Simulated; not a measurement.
# AlH2O (quartet): PBE, BLYP, r2SCAN, B97M-V, PBE0, B3LYP over vertical spin and charge gaps, def2-QZVPP

How well do these functionals follow the top wave-function level for AlH2O (quartet) over vertical spin and charge gaps?

Program: an electronic-structure code, Gaussian basis. Level of theory: def2-QZVPP, all electrons in the functionals. These are calculated values, not measurements.

The runs, in order: PBE, BLYP, r2SCAN, B97M-V, PBE0, B3LYP, at charge 0, quartet; charge 0, doublet; charge 0, sextet; charge 1, triplet; charge 1, quintet.

## Step 1: What is computed

The geometry is a PBE0/def2-TZVP stationary point (not a proven minimum).

4 atoms, charge 0, spin multiplicity 4.

Atoms are counted from 1 here; the program's logs count them from 0.

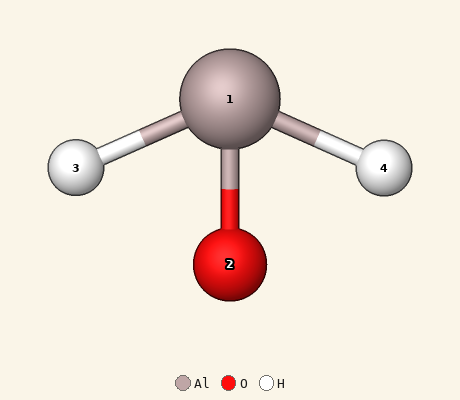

The geometry (aluminium light grey, oxygen red, hydrogen white); atoms are numbered from 1 in the order of the file.

No dispersion term is added; B97M-V holds VV10 nonlocal correlation. B3LYP takes the VWN-RPA correlation.

The geometry shown and the zero of energy belong to the point charge 0, quartet. The yardstick, UCCSD(T), and other wave-function levels (R restricted, U unrestricted, valence and pair active spaces) come from earlier runs.

## Step 2: PBE, charge 0, quartet

in.yaml reads:

```yaml
crystal:
  periodic: [false, false, false]
  atoms:
    - {symbol: Al, position_ang: [0.000000, 0.000000, 0.653528]}
    - {symbol: O, position_ang: [0.000000, 0.000000, -1.093006]}
    - {symbol: H, position_ang: [0.000000, -1.622098, -0.072304]}
    - {symbol: H, position_ang: [0.000000, 1.622098, -0.072304]}
basis:
  gaussian: {orbitals: "def2-QZVPP.json"}
magnetization: {spin_polarized: true, initial_magnetization: 3}
hamiltonian: {xc: {name: PBE}}
output: {orbitals: {seedname: orbitals}}
```

Run with:

```
$ dft run in.yaml --threads 1 --pin off --events-out ev --progress --plain --max-ram 2393MiB
```

The program printed (excerpt; [...] marks lines left out):

```text
Functional definition: PBE
  name "PBE"
  cite "Perdew, Burke & Ernzerhof, Phys. Rev. Lett. 77, 3865 (1996) doi:10.1103/PhysRevLett.77.3865"
  parent pbe
[...]
656 factors; their error is unknown
[...]
mean field -8666.58742041 eV, -318.4912132760 hartree, gradient 3.1e-5 eV, S^2 3.760562; 4 other end points of the search recorded, 0 dependent functions left out
reference -8666.58747151 eV, -318.4912151541 hartree; 13, 10 occupied and 174, 177 virtual orbitals, 656 factors
Total energy: -8666.58747151 eV, -318.4912151541 hartree
```

It took 9.5 s on 1 thread of Arm Neoverse V1, shared host; peak memory 0.29 GiB.

From the report: ⟨S²⟩ of the determinant 3.761 (pure quartet: 3.75).

## Step 3: PBE, charge 0, doublet

in.yaml, as its differences from that of step 2:

```diff
@@ -9,3 +9,3 @@
   gaussian: {orbitals: "def2-QZVPP.json"}
-magnetization: {spin_polarized: true, initial_magnetization: 3}
+magnetization: {spin_polarized: true, initial_magnetization: 1}
 hamiltonian: {xc: {name: PBE}}
```

Launched as before.

The program printed (excerpt; [...] marks lines left out):

```text
Functional definition: PBE
  name "PBE"
  cite "Perdew, Burke & Ernzerhof, Phys. Rev. Lett. 77, 3865 (1996) doi:10.1103/PhysRevLett.77.3865"
  parent pbe
[...]
656 factors; their error is unknown
[...]
mean field -8667.93386152 eV, -318.5406940744 hartree, gradient 3.0e-5 eV, S^2 0.796072; 7 other end points of the search recorded, 0 dependent functions left out
reference -8667.93390666 eV, -318.5406957330 hartree; 12, 11 occupied and 175, 176 virtual orbitals, 656 factors
Total energy: -8667.93390666 eV, -318.5406957330 hartree
```

It took 19 s on 1 thread of Arm Neoverse V1, shared host; peak memory 0.34 GiB.

From the report: ⟨S²⟩ of the determinant 0.796 (pure doublet: 0.75).

From charge 0, quartet: -129.9 kJ/mol.

## Step 4: PBE, charge 0, sextet

in.yaml, as its differences from that of step 3:

```diff
@@ -9,3 +9,3 @@
   gaussian: {orbitals: "def2-QZVPP.json"}
-magnetization: {spin_polarized: true, initial_magnetization: 1}
+magnetization: {spin_polarized: true, initial_magnetization: 5}
 hamiltonian: {xc: {name: PBE}}
```

Launched as before.

The program printed (excerpt; [...] marks lines left out):

```text
Functional definition: PBE
  name "PBE"
  cite "Perdew, Burke & Ernzerhof, Phys. Rev. Lett. 77, 3865 (1996) doi:10.1103/PhysRevLett.77.3865"
  parent pbe
[...]
656 factors; their error is unknown
[...]
mean field -8661.88816159 eV, -318.3185186997 hartree, gradient 3.4e-5 eV, S^2 8.756134; 4 other end points of the search recorded, 0 dependent functions left out
reference -8661.88821658 eV, -318.3185207206 hartree; 14, 9 occupied and 173, 178 virtual orbitals, 656 factors
Total energy: -8661.88821658 eV, -318.3185207206 hartree
```

Run time: 9 s. Hardware: 1 thread of Arm Neoverse V1, shared host; peak memory 0.29 GiB.

From the report: ⟨S²⟩ of the determinant 8.756 (pure sextet: 8.75).

From charge 0, quartet: +453.4 kJ/mol.

## Step 5: PBE, charge 1, triplet

in.yaml, as its differences from that of step 4:

```diff
@@ -9,3 +9,4 @@
   gaussian: {orbitals: "def2-QZVPP.json"}
-magnetization: {spin_polarized: true, initial_magnetization: 5}
+total_charge: 1
+magnetization: {spin_polarized: true, initial_magnetization: 2}
 hamiltonian: {xc: {name: PBE}}
```

Launched as before.

The program printed (excerpt; [...] marks lines left out):

```text
Functional definition: PBE
  name "PBE"
  cite "Perdew, Burke & Ernzerhof, Phys. Rev. Lett. 77, 3865 (1996) doi:10.1103/PhysRevLett.77.3865"
  parent pbe
[...]
656 factors; their error is unknown
[...]
mean field -8658.40047847 eV, -318.1903487093 hartree, gradient 2.2e-5 eV, S^2 2.009002; 11 other end points of the search recorded, 0 dependent functions left out
reference -8658.40051801 eV, -318.1903501621 hartree; 12, 10 occupied and 175, 177 virtual orbitals, 656 factors
Total energy: -8658.40051801 eV, -318.1903501621 hartree
```

It took 21 s on 1 thread of Arm Neoverse V1, shared host; peak memory 0.33 GiB.

From the report: ⟨S²⟩ of the determinant 2.009 (pure triplet: 2.00).

From charge 0, quartet: +789.9 kJ/mol.

## Step 6: PBE, charge 1, quintet

in.yaml, as its differences from that of step 5:

```diff
@@ -10,3 +10,3 @@
 total_charge: 1
-magnetization: {spin_polarized: true, initial_magnetization: 2}
+magnetization: {spin_polarized: true, initial_magnetization: 4}
 hamiltonian: {xc: {name: PBE}}
```

The command is unchanged.

The program printed (excerpt; [...] marks lines left out):

```text
Functional definition: PBE
  name "PBE"
  cite "Perdew, Burke & Ernzerhof, Phys. Rev. Lett. 77, 3865 (1996) doi:10.1103/PhysRevLett.77.3865"
  parent pbe
[...]
656 factors; their error is unknown
[...]
mean field -8655.59862423 eV, -318.0873824648 hartree, gradient 2.7e-5 eV, S^2 6.007468; 4 other end points of the search recorded, 0 dependent functions left out
reference -8655.59867038 eV, -318.0873841611 hartree; 13, 9 occupied and 174, 178 virtual orbitals, 656 factors
Total energy: -8655.59867038 eV, -318.0873841611 hartree
```

Run time: 10 s. Hardware: 1 thread of Arm Neoverse V1, shared host; peak memory 0.3 GiB.

From the report: ⟨S²⟩ of the determinant 6.007 (pure quintet: 6.00).

From charge 0, quartet: +1060.3 kJ/mol.

## Step 7: BLYP, charge 0, quartet

in.yaml, as its differences from that of step 6:

```diff
@@ -9,5 +9,3 @@
   gaussian: {orbitals: "def2-QZVPP.json"}
-total_charge: 1
-magnetization: {spin_polarized: true, initial_magnetization: 4}
-hamiltonian: {xc: {name: PBE}}
-output: {orbitals: {seedname: orbitals}}
+magnetization: {spin_polarized: true, initial_magnetization: 3}
+hamiltonian: {xc: {name: BLYP}}
```

Same command.

The program printed (excerpt; [...] marks lines left out):

```text
Functional definition: BLYP
  name "BLYP"
  cite "Becke, Phys. Rev. A 38, 3098 (1988) doi:10.1103/PhysRevA.38.3098"
  cite "Lee, Yang & Parr, Phys. Rev. B 37, 785 (1988) doi:10.1103/PhysRevB.37.785"
[...]
656 factors; their error is unknown
[...]
mean field -8672.41616826 eV, -318.7054158088 hartree, gradient 3.0e-5 eV, S^2 3.760999; 4 other end points of the search recorded, 0 dependent functions left out
reference -8672.41647404 eV, -318.7054270460 hartree; 13, 10 occupied and 174, 177 virtual orbitals, 656 factors
Total energy: -8672.41647404 eV, -318.7054270460 hartree
```

Wall time 9.5 s (1 thread of Arm Neoverse V1, shared host); peak memory 0.29 GiB.

From the report: ⟨S²⟩ of the determinant 3.761 (pure quartet: 3.75).

## Step 8: BLYP, charge 0, doublet

in.yaml, as its differences from that of step 7:

```diff
@@ -9,3 +9,3 @@
   gaussian: {orbitals: "def2-QZVPP.json"}
-magnetization: {spin_polarized: true, initial_magnetization: 3}
+magnetization: {spin_polarized: true, initial_magnetization: 1}
 hamiltonian: {xc: {name: BLYP}}
```

Same command.

The program printed (excerpt; [...] marks lines left out):

```text
Functional definition: BLYP
  name "BLYP"
  cite "Becke, Phys. Rev. A 38, 3098 (1988) doi:10.1103/PhysRevA.38.3098"
  cite "Lee, Yang & Parr, Phys. Rev. B 37, 785 (1988) doi:10.1103/PhysRevB.37.785"
[...]
656 factors; their error is unknown
[...]
mean field -8673.80381270 eV, -318.7564108012 hartree, gradient 2.7e-5 eV, S^2 0.790024; 11 other end points of the search recorded, 0 dependent functions left out
reference -8673.80411344 eV, -318.7564218532 hartree; 12, 11 occupied and 175, 176 virtual orbitals, 656 factors
Total energy: -8673.80411344 eV, -318.7564218532 hartree
```

It took 28 s on 1 thread of Arm Neoverse V1, shared host; peak memory 0.38 GiB.

From the report: ⟨S²⟩ of the determinant 0.790 (pure doublet: 0.75).

From charge 0, quartet: -133.9 kJ/mol.

## Step 9: BLYP, charge 0, sextet

in.yaml, as its differences from that of step 8:

```diff
@@ -9,3 +9,3 @@
   gaussian: {orbitals: "def2-QZVPP.json"}
-magnetization: {spin_polarized: true, initial_magnetization: 1}
+magnetization: {spin_polarized: true, initial_magnetization: 5}
 hamiltonian: {xc: {name: BLYP}}
```

Launched as before.

The program printed (excerpt; [...] marks lines left out):

```text
Functional definition: BLYP
  name "BLYP"
  cite "Becke, Phys. Rev. A 38, 3098 (1988) doi:10.1103/PhysRevA.38.3098"
  cite "Lee, Yang & Parr, Phys. Rev. B 37, 785 (1988) doi:10.1103/PhysRevB.37.785"
[...]
656 factors; their error is unknown
[...]
mean field -8667.46628749 eV, -318.5235110455 hartree, gradient 2.2e-5 eV, S^2 8.756846; 5 other end points of the search recorded, 0 dependent functions left out
reference -8667.46658996 eV, -318.5235221612 hartree; 14, 9 occupied and 173, 178 virtual orbitals, 656 factors
Total energy: -8667.46658996 eV, -318.5235221612 hartree
```

Run time: 12 s. Hardware: 1 thread of Arm Neoverse V1, shared host; peak memory 0.29 GiB.

From the report: ⟨S²⟩ of the determinant 8.757 (pure sextet: 8.75).

From charge 0, quartet: +477.6 kJ/mol.

## Step 10: BLYP, charge 1, triplet

in.yaml, as its differences from that of step 9:

```diff
@@ -9,3 +9,4 @@
   gaussian: {orbitals: "def2-QZVPP.json"}
-magnetization: {spin_polarized: true, initial_magnetization: 5}
+total_charge: 1
+magnetization: {spin_polarized: true, initial_magnetization: 2}
 hamiltonian: {xc: {name: BLYP}}
```

The command is unchanged.

The program printed (excerpt; [...] marks lines left out):

```text
Functional definition: BLYP
  name "BLYP"
  cite "Becke, Phys. Rev. A 38, 3098 (1988) doi:10.1103/PhysRevA.38.3098"
  cite "Lee, Yang & Parr, Phys. Rev. B 37, 785 (1988) doi:10.1103/PhysRevB.37.785"
[...]
656 factors; their error is unknown
[...]
mean field -8664.33787111 eV, -318.4085438640 hartree, gradient 2.4e-5 eV, S^2 2.009850; 11 other end points of the search recorded, 0 dependent functions left out
reference -8664.33815542 eV, -318.4085543124 hartree; 12, 10 occupied and 175, 177 virtual orbitals, 656 factors
Total energy: -8664.33815542 eV, -318.4085543124 hartree
```

It took 25 s on 1 thread of Arm Neoverse V1, shared host; peak memory 0.36 GiB.

From the report: ⟨S²⟩ of the determinant 2.010 (pure triplet: 2.00).

From charge 0, quartet: +779.4 kJ/mol.

## Step 11: BLYP, charge 1, quintet

in.yaml, as its differences from that of step 10:

```diff
@@ -10,3 +10,3 @@
 total_charge: 1
-magnetization: {spin_polarized: true, initial_magnetization: 2}
+magnetization: {spin_polarized: true, initial_magnetization: 4}
 hamiltonian: {xc: {name: BLYP}}
```

The command is unchanged.

The program printed (excerpt; [...] marks lines left out):

```text
Functional definition: BLYP
  name "BLYP"
  cite "Becke, Phys. Rev. A 38, 3098 (1988) doi:10.1103/PhysRevA.38.3098"
  cite "Lee, Yang & Parr, Phys. Rev. B 37, 785 (1988) doi:10.1103/PhysRevB.37.785"
[...]
656 factors; their error is unknown
[...]
mean field -8661.47404575 eV, -318.3033002233 hartree, gradient 2.0e-5 eV, S^2 6.007891; 4 other end points of the search recorded, 0 dependent functions left out
reference -8661.47433497 eV, -318.3033108518 hartree; 13, 9 occupied and 174, 178 virtual orbitals, 656 factors
Total energy: -8661.47433497 eV, -318.3033108518 hartree
```

It took 11 s on 1 thread of Arm Neoverse V1, shared host; peak memory 0.3 GiB.

From the report: ⟨S²⟩ of the determinant 6.008 (pure quintet: 6.00).

From charge 0, quartet: +1055.8 kJ/mol.

## Step 12: r2SCAN, charge 0, quartet

in.yaml, as its differences from that of step 11:

```diff
@@ -9,4 +9,3 @@
   gaussian: {orbitals: "def2-QZVPP.json"}
-total_charge: 1
-magnetization: {spin_polarized: true, initial_magnetization: 4}
-hamiltonian: {xc: {name: BLYP}}
+magnetization: {spin_polarized: true, initial_magnetization: 3}
+hamiltonian: {xc: {name: r2SCAN}}
```

Launched as before.

The program printed (excerpt; [...] marks lines left out):

```text
Functional definition: r2SCAN
  name "r2SCAN"
  cite "Furness, Kaplan, Ning, Perdew & Sun, J. Phys. Chem. Lett. 11, 8208 (2020) doi:10.1021/acs.jpclett.0c02405"
  cite "Furness, Kaplan, Ning, Perdew & Sun, J. Phys. Chem. Lett. 11, 9248 (2020) doi:10.1021/acs.jpclett.0c03077"
  parent r2scan
[...]
656 factors; their error is unknown
[...]
mean field -8670.74772625 eV, -318.6441016960 hartree, gradient 8.9e-6 eV, S^2 3.776066; 4 other end points of the search recorded, 0 dependent functions left out
reference -8670.74774592 eV, -318.6441024187 hartree; 13, 10 occupied and 174, 177 virtual orbitals, 656 factors
Total energy: -8670.74774592 eV, -318.6441024187 hartree
```

Run time: 21 s. Hardware: 1 thread of Arm Neoverse V1, shared host; peak memory 0.34 GiB.

From the report: ⟨S²⟩ of the determinant 3.776 (pure quartet: 3.75).

## Step 13: r2SCAN, charge 0, doublet

in.yaml, as its differences from that of step 12:

```diff
@@ -9,3 +9,3 @@
   gaussian: {orbitals: "def2-QZVPP.json"}
-magnetization: {spin_polarized: true, initial_magnetization: 3}
+magnetization: {spin_polarized: true, initial_magnetization: 1}
 hamiltonian: {xc: {name: r2SCAN}}
```

The command is unchanged.

The program printed (excerpt; [...] marks lines left out):

```text
Functional definition: r2SCAN
  name "r2SCAN"
  cite "Furness, Kaplan, Ning, Perdew & Sun, J. Phys. Chem. Lett. 11, 8208 (2020) doi:10.1021/acs.jpclett.0c02405"
  cite "Furness, Kaplan, Ning, Perdew & Sun, J. Phys. Chem. Lett. 11, 9248 (2020) doi:10.1021/acs.jpclett.0c03077"
  parent r2scan
[...]
656 factors; their error is unknown
[...]
mean field -8671.92744855 eV, -318.6874556907 hartree, gradient 4.0e-5 eV, S^2 0.914467; 3 other end points of the search recorded, 0 dependent functions left out
reference -8671.92746709 eV, -318.6874563721 hartree; 12, 11 occupied and 175, 176 virtual orbitals, 656 factors
Total energy: -8671.92746709 eV, -318.6874563721 hartree
```

It took 15 s on 1 thread of Arm Neoverse V1, shared host; peak memory 0.32 GiB.

From the report: ⟨S²⟩ of the determinant 0.914 (pure doublet: 0.75).

From charge 0, quartet: -113.8 kJ/mol.

## Step 14: r2SCAN, charge 0, sextet

in.yaml, as its differences from that of step 13:

```diff
@@ -9,3 +9,3 @@
   gaussian: {orbitals: "def2-QZVPP.json"}
-magnetization: {spin_polarized: true, initial_magnetization: 1}
+magnetization: {spin_polarized: true, initial_magnetization: 5}
 hamiltonian: {xc: {name: r2SCAN}}
```

The command is unchanged.

The program printed (excerpt; [...] marks lines left out):

```text
Functional definition: r2SCAN
  name "r2SCAN"
  cite "Furness, Kaplan, Ning, Perdew & Sun, J. Phys. Chem. Lett. 11, 8208 (2020) doi:10.1021/acs.jpclett.0c02405"
  cite "Furness, Kaplan, Ning, Perdew & Sun, J. Phys. Chem. Lett. 11, 9248 (2020) doi:10.1021/acs.jpclett.0c03077"
  parent r2scan
[...]
656 factors; their error is unknown
[...]
mean field -8666.40967594 eV, -318.4846812874 hartree, gradient 4.5e-5 eV, S^2 8.763280; 1 other end points of the search recorded, 0 dependent functions left out
reference -8666.40970017 eV, -318.4846821778 hartree; 14, 9 occupied and 173, 178 virtual orbitals, 656 factors
Total energy: -8666.40970017 eV, -318.4846821778 hartree
```

It took 11 s on 1 thread of Arm Neoverse V1, shared host.

From the report: ⟨S²⟩ of the determinant 8.763 (pure sextet: 8.75).

From charge 0, quartet: +418.6 kJ/mol.

## Step 15: r2SCAN, charge 1, triplet

in.yaml, as its differences from that of step 14:

```diff
@@ -9,3 +9,4 @@
   gaussian: {orbitals: "def2-QZVPP.json"}
-magnetization: {spin_polarized: true, initial_magnetization: 5}
+total_charge: 1
+magnetization: {spin_polarized: true, initial_magnetization: 2}
 hamiltonian: {xc: {name: r2SCAN}}
```

Launched as before.

The program printed (excerpt; [...] marks lines left out):

```text
Functional definition: r2SCAN
  name "r2SCAN"
  cite "Furness, Kaplan, Ning, Perdew & Sun, J. Phys. Chem. Lett. 11, 8208 (2020) doi:10.1021/acs.jpclett.0c02405"
  cite "Furness, Kaplan, Ning, Perdew & Sun, J. Phys. Chem. Lett. 11, 9248 (2020) doi:10.1021/acs.jpclett.0c03077"
  parent r2scan
[...]
656 factors; their error is unknown
[...]
mean field -8662.38860413 eV, -318.3369096238 hartree, gradient 1.1e-5 eV, S^2 2.021005; 5 other end points of the search recorded, 0 dependent functions left out
reference -8662.38861734 eV, -318.3369101093 hartree; 12, 10 occupied and 175, 177 virtual orbitals, 656 factors
Total energy: -8662.38861734 eV, -318.3369101093 hartree
```

Run time: 22 s. Hardware: 1 thread of Arm Neoverse V1, shared host; peak memory 0.34 GiB.

From the report: ⟨S²⟩ of the determinant 2.021 (pure triplet: 2.00).

From charge 0, quartet: +806.5 kJ/mol.

## Step 16: r2SCAN, charge 1, quintet

in.yaml, as its differences from that of step 15:

```diff
@@ -10,3 +10,3 @@
 total_charge: 1
-magnetization: {spin_polarized: true, initial_magnetization: 2}
+magnetization: {spin_polarized: true, initial_magnetization: 4}
 hamiltonian: {xc: {name: r2SCAN}}
```

Launched as before.

The program printed (excerpt; [...] marks lines left out):

```text
Functional definition: r2SCAN
  name "r2SCAN"
  cite "Furness, Kaplan, Ning, Perdew & Sun, J. Phys. Chem. Lett. 11, 8208 (2020) doi:10.1021/acs.jpclett.0c02405"
  cite "Furness, Kaplan, Ning, Perdew & Sun, J. Phys. Chem. Lett. 11, 9248 (2020) doi:10.1021/acs.jpclett.0c03077"
  parent r2scan
[...]
656 factors; their error is unknown
[...]
mean field -8660.03763942 eV, -318.2505132644 hartree, gradient 2.6e-5 eV, S^2 6.015664; 1 other end points of the search recorded, 0 dependent functions left out
reference -8660.03765468 eV, -318.2505138250 hartree; 13, 9 occupied and 174, 178 virtual orbitals, 656 factors
Total energy: -8660.03765468 eV, -318.2505138250 hartree
```

Wall time 9 s (1 thread of Arm Neoverse V1, shared host).

From the report: ⟨S²⟩ of the determinant 6.016 (pure quintet: 6.00).

From charge 0, quartet: +1033.4 kJ/mol.

## Step 17: B97M-V, charge 0, quartet

in.yaml, as its differences from that of step 16:

```diff
@@ -9,4 +9,3 @@
   gaussian: {orbitals: "def2-QZVPP.json"}
-total_charge: 1
-magnetization: {spin_polarized: true, initial_magnetization: 4}
-hamiltonian: {xc: {name: r2SCAN}}
+magnetization: {spin_polarized: true, initial_magnetization: 3}
+hamiltonian: {xc: {name: B97M-V}}
```

Launched as before.

The program printed (excerpt; [...] marks lines left out):

```text
Functional definition: B97M-V
  name "B97M-V"
  cite "Mardirossian & Head-Gordon, J. Chem. Phys. 142, 074111 (2015) doi:10.1063/1.4907719"
  cite "Becke, J. Chem. Phys. 107, 8554 (1997) doi:10.1063/1.475007"
  cite "Vydrov & Van Voorhis, J. Chem. Phys. 133, 244103 (2010) doi:10.1063/1.3521275"
  # Of w^i u^j: cxij and so on, Table III.
[...]
  gx(w, u) = cx00 + cx01*u + cx02*u^2 + (cx10 + cx11*u)*w
[...]
  gos(w, u) = cos00 + cos01*u + cos03*u^3 + cos10*w + cos32*w^3*u^2
[...]
      + integral(e_c_pw_mod_opposite_spin*gos(b97_w_opposite, b97_u_opposite)) + vv10(b, c)
656 factors; their error is unknown
[...]
mean field -8669.96909342 eV, -318.6154874671 hartree, gradient 3.7e-5 eV, S^2 3.765885; 4 other end points of the search recorded, 0 dependent functions left out
reference -8669.96916691 eV, -318.6154901678 hartree; 13, 10 occupied and 174, 177 virtual orbitals, 656 factors
Total energy: -8669.96916691 eV, -318.6154901678 hartree
```

It took 33 s on 1 thread of Arm Neoverse V1, shared host; peak memory 0.4 GiB.

From the report: ⟨S²⟩ of the determinant 3.766 (pure quartet: 3.75).

## Step 18: B97M-V, charge 0, doublet

in.yaml, as its differences from that of step 17:

```diff
@@ -9,3 +9,3 @@
   gaussian: {orbitals: "def2-QZVPP.json"}
-magnetization: {spin_polarized: true, initial_magnetization: 3}
+magnetization: {spin_polarized: true, initial_magnetization: 1}
 hamiltonian: {xc: {name: B97M-V}}
```

The command is unchanged.

The program printed (excerpt; [...] marks lines left out):

```text
Functional definition: B97M-V
  name "B97M-V"
  cite "Mardirossian & Head-Gordon, J. Chem. Phys. 142, 074111 (2015) doi:10.1063/1.4907719"
  cite "Becke, J. Chem. Phys. 107, 8554 (1997) doi:10.1063/1.475007"
  cite "Vydrov & Van Voorhis, J. Chem. Phys. 133, 244103 (2010) doi:10.1063/1.3521275"
  # Of w^i u^j: cxij and so on, Table III.
[...]
  gx(w, u) = cx00 + cx01*u + cx02*u^2 + (cx10 + cx11*u)*w
[...]
  gos(w, u) = cos00 + cos01*u + cos03*u^3 + cos10*w + cos32*w^3*u^2
[...]
      + integral(e_c_pw_mod_opposite_spin*gos(b97_w_opposite, b97_u_opposite)) + vv10(b, c)
656 factors; their error is unknown
[...]
mean field -8671.41886853 eV, -318.6687657197 hartree, gradient 2.8e-5 eV, S^2 0.800547; 6 other end points of the search recorded, 0 dependent functions left out
reference -8671.41893380 eV, -318.6687681182 hartree; 12, 11 occupied and 175, 176 virtual orbitals, 656 factors
Total energy: -8671.41893380 eV, -318.6687681182 hartree
```

Wall time 60 s (1 thread of Arm Neoverse V1, shared host); peak memory 0.46 GiB.

From the report: ⟨S²⟩ of the determinant 0.801 (pure doublet: 0.75).

From charge 0, quartet: -139.9 kJ/mol.

(Continued in part 2 of 2.)
